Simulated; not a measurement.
# Formation energy of Y_B in BP

Y on a B site (Y_B) in BP (F4̄3m), in a supercell of 54 atoms. The energies are r²SCAN results of an electronic-structure code. Formation energies are given with chemical potentials of the pure elements. For B that is the B-rich limit. Other conditions shift all charge states alike, by an amount that depends on the compounds of Y too. The solid line is the lowest formation energy, dotted lines continue each charge state, and the slope is the charge.

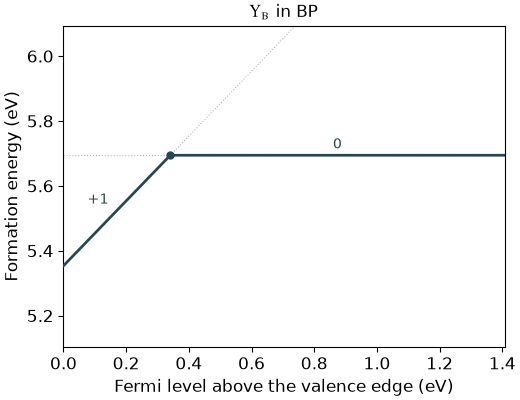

**Which charge state is the lowest with the Fermi level 0.6 eV above the valence edge, and what does the defect cost there?** 0, at 5.69 eV.

**Where is the level ε(+1/0)?** 0.34 eV above the valence edge, which is 1.07 eV below the conduction edge.

**Does it act as a donor or an acceptor when the Fermi level is in the middle of the gap?** Neither: it is neutral there.

Charge states from +1 to −1 were run. In charge state −1 carriers would sit in a band of the host, so it is left out. Charged states carry corrections for the periodic images and the potential's zero, of up to 0.61 eV. The gap is 1.41 eV in r²SCAN, as a rule still less than the measured one. The chemical potential of Y is that of the pure element; where a compound with the host's elements holds it more firmly, the true limit is lower, which raises all these energies alike and leaves the levels alone.

Unless a measurement is named, the values are calculated.

Wall times in the study that this comes from, which may hold more runs than are used here, all on 4 threads of Arm Neoverse V1, shared host:

| run | level | formula | atoms | charge | k-mesh | cutoff | runs | wall time |
| --- | --- | --- | --- | --- | --- | --- | --- | --- |
| relaxation of atoms | r2SCAN, spin-polarised | YB26P27 | 54 | -1 | 2×2×2 | 500 eV | 1 | 13 min |
| relaxation of atoms | r2SCAN | YB26P27 | 54 | 0 | 2×2×2 | 500 eV | 1 | 5.2 min |
| relaxation of atoms | r2SCAN, spin-polarised | YB26P27 | 54 | +1 | 2×2×2 | 500 eV | 1 | 14 min |
| relaxation of atoms | r2SCAN, spin-polarised | YB26P27 | 54 | 0 | 2×2×2 | 500 eV | 1 | 15 min |
| relaxation of atoms | r2SCAN | BP | 2 | 0 | 6×6×6 | 500 eV | 1 | 1.2 s |
| SCF and fields at the nuclei, from a saved state | r2SCAN, spin-polarised | YB26P27 | 54 | -1 | 2×2×2 | 500 eV | 1 | 70 s |
| SCF, from a saved state | r2SCAN | YB26P27 | 54 | 0 | 2×2×2 | 500 eV | 3 | 31 to 43 s each |
| SCF and fields at the nuclei, from a saved state | r2SCAN, spin-polarised | YB26P27 | 54 | +1 | 2×2×2 | 500 eV | 1 | 62 s |
| SCF and fields at the nuclei, from a saved state | r2SCAN, spin-polarised | YB26P27 | 54 | 0 | 2×2×2 | 500 eV | 1 | 68 s |
| SCF and bands | r2SCAN | BP | 2 | 0 | 6×6×6 | 500 eV | 1 | 2.1 s |
| place-levels (post-processing) | r2SCAN | YB26P27 | 54 | 0 | – | – | 1 | 0.4 s |

Each time is that of one step. Some steps read the files of earlier runs, which need not all be listed here.
